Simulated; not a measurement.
# Surface and inner atoms of Cu: density of states

A free-standing slab of Cu with (100) faces, 8 atomic layers thick. Calculated with the PBEsol functional (a plane-wave cutoff of 420 eV and 20 × 20 × 1 k-points). Curves are smoothed (Gaussian, σ = 0.15 eV).

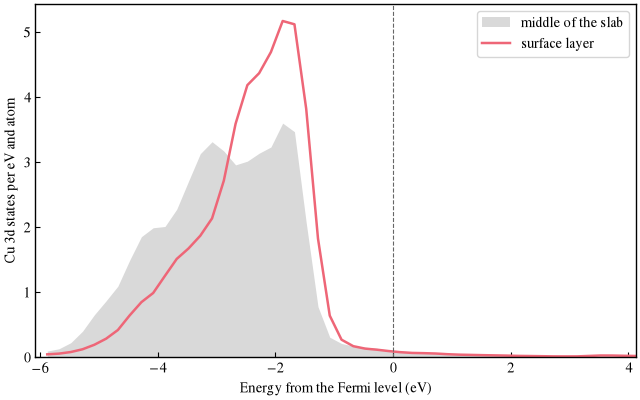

In the range drawn the filled Cu 3d states of a surface atom lie at −2.45 eV on average, those of an atom in the middle of the slab at −2.91 eV. At the Fermi level the surface atom has 0.087 Cu 3d states per eV, the inner one 0.10.

So thin a slab has no true bulk in its middle.

Cost of the run (SCF, states at listed k-points and DOS, PBEsol, Cu, 8 atoms, k-mesh 20×20×1, cutoff 420 eV): 12 s of wall time on 8 threads of AMD EPYC 7B13 (Zen 3), shared host.
